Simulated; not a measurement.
# GaN: gap against strain, [111]

GaN in the cubic space group F4̄3m, with a = 4.498 Å. The plane perpendicular to [111] was stretched or squeezed and the cell left free along [111], as in a thin film on a substrate; bands by the unnamed code with r²SCAN and spin–orbit coupling. The gap is that between the band edges, searched over the whole zone.

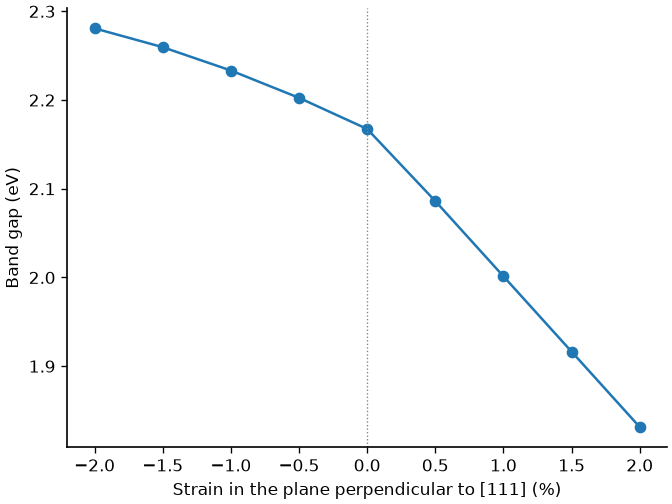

The gap is 2.17 eV without strain. At 0.5 % of compression it widens by 35 meV, at 0.5 % of stretching it narrows by 81 meV. The two slopes differ since strain splits band edges that are degenerate in the cubic crystal. Gaps from r²SCAN tend to fall short of measured ones. GaN usually takes another structure.

Unless a measurement is named, the values are calculated.

Measured cost of this study's runs, whether or not they are used above (unnamed code, r2SCAN, spin-orbit, GaN, 2 atoms, k-mesh 8×8×8, cutoff 600 eV), all on 4 threads of Intel Xeon at 2.70GHz, shared host:

| run | dense mesh | runs | wall time |
| --- | --- | --- | --- |
| SCF | – | 2 | 5.5 to 6.2 s each |
| cell relaxation | – | 2 | 9.5 to 23 s each |
| SCF, dense-mesh levels and bands, from a saved state | 16×16×16 | 1 | 15 s |
| SCF and states at listed k-points, from a saved state | – | 9 | 10 to 18 s each |
| relaxation of atoms | – | 18 | 29 to 49 s each |
| SCF, dense-mesh levels and bands, from a saved state | 12×12×12 | 8 | 18 to 25 s each |

Each time is that of one step. Some steps read the files of earlier runs, which need not all be listed here.
